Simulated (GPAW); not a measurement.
# Bi2Te3 (Tellurobismuthite): G0W0 with GPAW, start to end, part 2 of 2

How does a plane-wave GW calculation on Bi2Te3 (Tellurobismuthite) run from the first input to the gap?

GPAW 26.7.0; LDA and many-body steps on it, plane waves. Known limits of the many-body steps: not at the basis limit; model gap, bands may invert with spin-orbit coupling; no spin-orbit coupling.

So far. Step 3 (Bands along the symmetry lines): The gap is 0.182 eV, as in the run before at this level. Step 4 (Empty states on the mesh, 4×4×4 mesh, 580 bands): On this mesh the gap is 0.182 eV.

**5. Screening and self-energy, 4×4×4 mesh, 93 bands, screening to 39 eV**

G0W0 replaces the xc potential by the self-energy, built once from these orbitals. Only a window of levels is corrected, while the sums run over the empty bands that the input names.

This step: G0W0 on LDA, plane waves, PAW.

run.py reads:

```python
import json
import numpy as np
from gpaw.mpi import world
from gpaw.response.g0w0 import G0W0

gw = G0W0('full.gpw',
    filename='gw',
    kpts=[0],
    bands=(22, 26),
    ecut=39,
    nbands=93,
    integrate_gamma='WS',
    ppa=True)
gw.calculate()
res = {mode: {k: v for k, v in r.items() if k != 'sigma_eskwn'}
       for mode, r in gw.all_results.items()}

if world.rank == 0:
    with open('result.json', 'w') as f:
        json.dump(res, f, default=lambda x: x.tolist())
```

Run with:

```bash
> mpirun -n 4 gpaw python run.py
```

Numbers of over 12 decimals in the logs are rounded to 6 here.

The log of the run:

```text
Using integrator: PointIntegrator
FrequencyGridDescriptor(from 0.000+0.000j to 0.000+27.211j eV, 2 points)
Nonperiodic BCs:  [False False False]
Using integrator: PointIntegrator
FrequencyGridDescriptor(from 0.000+0.000j to 0.000+27.211j eV, 2 points)
Nonperiodic BCs:  [False False False]
  ___  _ _ _
 |   || | | |
 | | || | | |
 |__ ||_____|
 |___|

BZ k-points: Symmetries present (total): 12

  [... matrices ...]
64 k-points: 4 x 4 x 4 Monkhorst-Pack grid + [1/8,1/8,1/8]
13 k-points in the irreducible part of the Brillouin zone
       k-points in crystal coordinates                weights
   0:     0.00000000    0.00000000    0.00000000          1/64
   1:     0.25000000    0.00000000   -0.25000000          6/64
   2:     0.25000000    0.00000000    0.00000000          6/64
   3:     0.25000000    0.25000000   -0.25000000          6/64
   4:     0.25000000    0.25000000    0.00000000          6/64
   5:     0.25000000    0.25000000    0.25000000          2/64
   6:     0.50000000    0.00000000    0.00000000          3/64
   7:     0.50000000    0.25000000   -0.25000000          6/64
   8:     0.50000000    0.25000000    0.00000000         12/64
   9:     0.50000000    0.25000000    0.25000000          6/64
          ...
  12:     0.50000000    0.50000000    0.50000000          1/64

Distributing spins, k-points and bands (1 x 1 x 4) over 4 processes
Number of blocks: 1

Quasi particle states:
k-points (IBZ indices): [0]
Band range: (22, 26)
  [... matrices ...]
Computational parameters:
Plane wave cut-off: 39 eV
Number of bands: 93
Coulomb cutoff: None
Broadening: 0.1 eV

fxc modes: GW
Kernel: RPA
Using Godby-Needs plasmon-pole approximation:
  Fitting energy: i*E0, E0 = 1.000 Hartree
Summing all q:

Calculating screened Coulomb potential
No Coulomb truncation
FrequencyGridDescriptor(from 0.000+0.000j to 0.000+27.211j eV, 2 points)
Removing empty qpoint cache files...

Calculating chi0 body with:
    Ground state adapter containing:
    Number of spins: 1
    Number of kpoints: 64
    Number of irreducible kpoints: 13
    Number of completely occupied states: 24
    Number of partially occupied states: 24
    Occupied states memory: 57.6650390625 M / cpu

    Linear response parametrization:
    q_c: [0.0, 0.0, 0.0]
    Number of frequency points: 2
    Planewave cutoff: 39.0
    Number of bands: 93
    Number of planewaves: 95
    Broadening (eta): 1e-06
    comm.size: 4
    kncomm.size: 4
    blockcomm.size: 1

    Memory estimate of potentially large arrays:
        chi0_wGG: 0.275421 M / cpu
Integrating chi0 body.

Symmetries of q_c:
    Direct symmetries (Uq -> q): 12
    Indirect symmetries (TUq -> q): 0
In total 12 allowed symmetries.

  [... matrices ...]
13 groups of equivalent kpoints. 79.6875% reduction.

Integral kind: response function
Integrating chi0 head and wings.

Symmetries of q_c:
    Direct symmetries (Uq -> q): 12
    Indirect symmetries (TUq -> q): 0
In total 12 allowed symmetries.

  [... matrices ...]
13 groups of equivalent kpoints. 79.6875% reduction.

Integral kind: response function wings

Calculating chi0 body with:
    Ground state adapter containing:
    Number of spins: 1
    Number of kpoints: 64
    Number of irreducible kpoints: 13
    Number of completely occupied states: 24
    Number of partially occupied states: 24
    Occupied states memory: 57.6650390625 M / cpu

[... the further q-points ...]

Results:
f:      Occupation numbers
eps:     KS-eigenvalues [eV]
vxc:     KS vxc [eV]
exx:     Exact exchange [eV]
sigma:   Self-energies [eV]
dsigma:  Self-energy derivatives
Z:       Renormalization factors
qp:      QP-energies [eV]

k-point 0 (0): (0.000, 0.000, 0.000)                GW
band       f     eps     vxc     exx   sigma  dsigma       Z      qp
                                                                   GW
  22   1.000   4.805 -14.255 -15.287   1.711  -0.283   0.779   5.333
  23   1.000   5.661 -14.710 -14.564   0.827  -0.270   0.788   6.427
  24   0.000   5.844 -13.244 -10.083  -2.120  -0.255   0.797   6.673
  25   0.000   6.267 -13.244 -10.110  -2.138  -0.264   0.791   7.055
```

The job ended after 12 min (4 MPI ranks of Arm Neoverse V1, shared host; peak memory 5.9 GiB; 49 min of CPU time).

This step gave:

| Quantity | Value |
| --- | --- |
| G0W0 gap on the points computed | 0.2454 eV |
| least direct G0W0 gap on the computed points | 0.2454 eV |
| Z at the valence top | 0.7876 |
| Z at the conduction bottom | 0.7965 |
| starting gap on the mesh | 0.1822 eV |
| k of the valence top | 0, 0, 0 |
| k of the conduction bottom | 0, 0, 0 |

The gap on the mesh goes from 0.18 eV to 0.25 eV, a correction of +0.06 eV.

Limits: finite bands, cutoff and mesh; model gap, bands may invert with spin-orbit coupling; no spin-orbit coupling. v1 is the top filled band, c1 the lowest empty one. Levels before and after the correction, in eV, zero at the valence-band top of each column:

```
           conduction bottom  valence top
Kohn-Sham               0.18         0.00
     G0W0               0.25         0.00
```

```
           level  energy (eV)
Kohn-Sham   Γ v2       -0.857
Kohn-Sham   Γ v1        0.000
Kohn-Sham   Γ c1        0.182
Kohn-Sham   Γ c2        0.606
     G0W0   Γ v2       -1.094
     G0W0   Γ v1        0.000
     G0W0   Γ c1        0.245
     G0W0   Γ c2        0.628
```

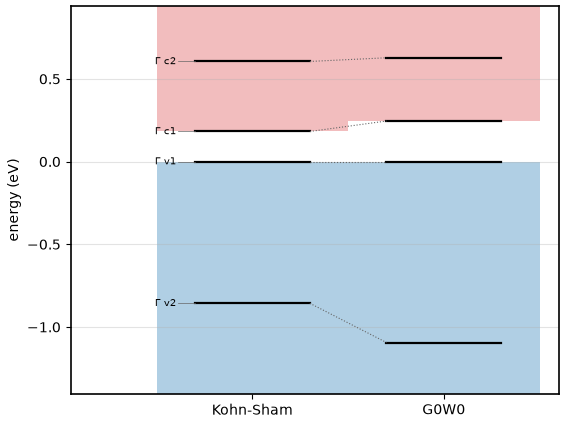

Levels before and after the correction. Shaded: valence and conduction bands.

**6. Where the time went**

Times are wall times on 4 MPI ranks of Arm Neoverse V1, shared host, good to a factor of about two.

```
                          step     time  share  memory (GiB)
                  ground state  1.8 min    8 %           1.3
bands along the symmetry lines  1.9 min    9 %           1.8
      empty states on the mesh    5 min   24 %           6.2
     screening and self-energy   12 min   59 %           5.9
```

**7. Results**

```yaml
lda_gap: 0.18 eV, direct
g0w0_gap_on_the_mesh: 0.25 eV
gw_settings: 4×4×4 mesh, 93 bands, screening to 39 eV, Godby-Needs plasmon pole
known_limits: not at the basis limit; model gap, bands may invert with spin-orbit coupling; no spin-orbit coupling
```

In words: G0W0 moves the gap on the mesh from 0.18 eV to 0.25 eV (+0.06 eV), with Z of 0.79 and 0.80 at the edges. Only 1 of the mesh's irreducible points was corrected, so a valley elsewhere could overtake. The dearest step here is «screening and self-energy». Against experiment, by G0W0@LDA: the gap of 0.25 eV lies +0.08 eV from the measured 0.17 eV (kind not stated, quoted 2024); the gap of 0.25 eV lies +0.10 eV from the measured 145 meV (indirect, 300 K, on BaF2 (111), 2014); the direct gap of 0.25 eV lies +0.07 eV from the measured 175 ± 10 meV (direct, quoted 2023); the gap of 0.25 eV lies +0.10 eV from the measured 0.15 eV (kind not stated, quoted 2016); the gap of 0.25 eV lies +0.11 eV from the measured 0.14 eV (indirect, 300 K, 2024). An exciton line or allowed optical edge lies below the quasiparticle gap by the binding energy; a forbidden edge can push the onset above it. The calculation has static nuclei and no excitons; a measured gap holds zero-point and thermal motion, which mostly lowers it. With atoms this heavy the missing spin-orbit coupling can matter too. Bands and cutoff are finite, so the gap is not at the basis limit. The miss can reach some tenths of an eV and take either sign; the mesh is an error of its own. These stock PAW sets were not made for GW; the filled d or f shell of Te lies in the frozen core, which bears on start and correction. In the G0W0 run levels were corrected at 1 k point alone, so a gap called «on the mesh» is the least over those, and an edge elsewhere would be missed. Mesh or cutoff lie under what a gap needs, so these runs test behaviour and cost; their gaps are not to be quoted. Where an edge is built on 6p states of lead, bismuth or thallium, scalar-relativistic gaps usually stand too wide, by a few tenths to over one eV. With atoms this heavy and so narrow a gap, spin-orbit coupling can invert the bands. These scalar-relativistic gaps are then model values, not to be set against experiment, and a spin-orbit change taken from DFT can't simply be added.

[Paths, hosts, dates, memory and timing lines, banners, echoed tables and standing remarks are left out of the program output.]

[Logs are printed without paths, hosts, clocks, repeated set-up lines and the standing remarks that a program may print on its own settings, such as how far it seeks lower states.]

[Runs of the session that timed out or met a known fault of the program may be left out.]

[Hosts, paths, dates, database ids (printed as entryN), source tags and the programs' standing remarks are cut or masked in the printed files.]
